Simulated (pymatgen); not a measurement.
# MgFe₂O₄ seen with X-rays and with neutrons

Magnesioferrite (MgFe₂O₄) in the cubic space group Fd3̄m; a = 8.360 Å. The two patterns below are simulations from the same structure, for X-rays of 0.4592 Å and neutrons of 1 Å (without magnetic scattering). The axis Q = 4π sin θ/λ doesn’t depend on the wavelength, so lines of the same planes stand at the same place.

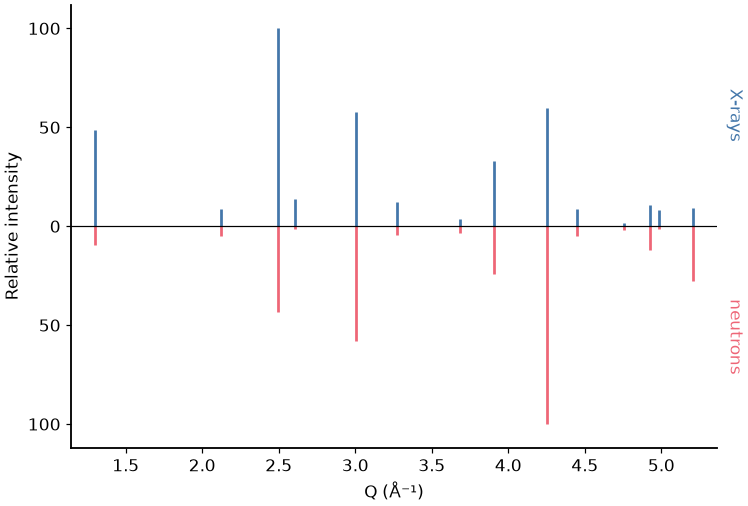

In the range that both cover, (311) (d = 2.521 Å) is the strongest line with X-rays and (440) (d = 1.478 Å) with neutrons. (440) goes from 60 % with X-rays to 100 % with neutrons. (311) goes from 100 % with X-rays to 44 % with neutrons. X-rays scatter from electrons, so Fe with 26 of them outweighs O with 8, and the atoms' scattering falls off towards high Q. Neutrons scatter from nuclei, without such a fall-off, and with scattering lengths that have nothing to do with the number of electrons: 9.4 fm for Fe, 5.4 fm for Mg and 5.8 fm for O. The X-ray pattern was computed with B factors of 0.7 to 0.9 Å², the neutron pattern with the atoms at rest. Both patterns are scaled to their strongest line in the range shown; lines under about 0.5 % are missing.

What the underlying runs cost (pymatgen, MgFe2O4), all on 1 thread of Arm Neoverse N1, shared host:

| run | wall time |
| --- | --- |
| X-ray powder pattern | 1.9 s |
| neutron powder pattern | 2.5 s |
